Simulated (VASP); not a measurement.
# WS₂ and WSe₂ side by side

WS₂ and WSe₂ in one structure type (P6₃/mmc), both computed with rev-vdW-DF2 and spin–orbit coupling in VASP. They differ in one element alone, S and Se, which stand in one column of the periodic table. Each panel has its zero at its own valence-band top.

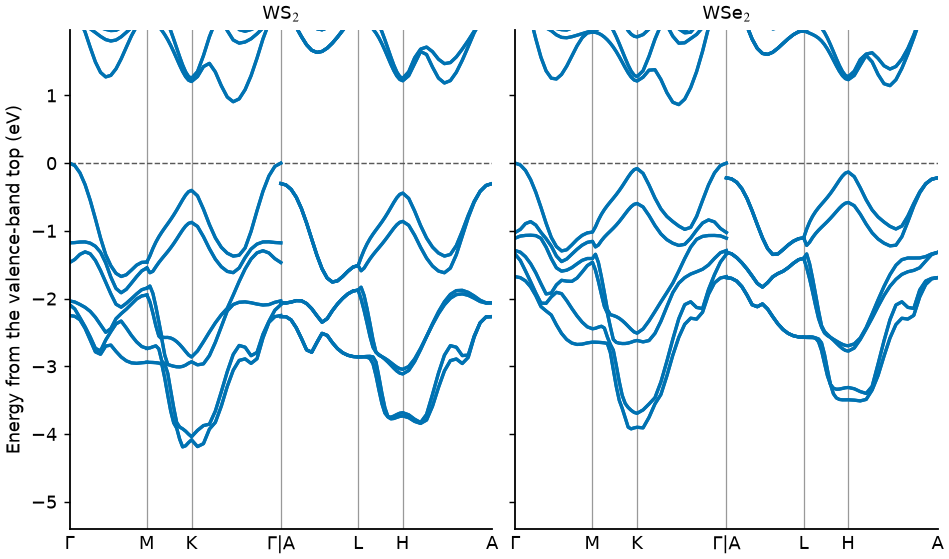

| compound | a (Å) | gap on the path (eV) | kind | valence top | conduction bottom |
| --- | --- | --- | --- | --- | --- |
| WS₂ | 3.17 | 0.91 | indirect | Γ | between K and Γ (about 47 % of the way from K) |
| WSe₂ | 3.30 | 0.86 | indirect | Γ | between K and Γ (about 47 % of the way from K) |

From WS₂ to WSe₂ the gap falls, from 0.91 to 0.86 eV. Both gaps are indirect on this path. Spin–orbit coupling is included.

Wall times of the underlying runs (VASP, SCF and bands, rev-vdW-DF2, spin-orbit, 6 atoms, cutoff 400 eV), all on 4 MPI ranks of AMD EPYC 9R14 (Zen 4), shared host:

| formula | k-mesh | wall time |
| --- | --- | --- |
| WS2 | 8×8×2 | 5.1 min |
| WSe2 | 6×6×2 | 4.5 min |
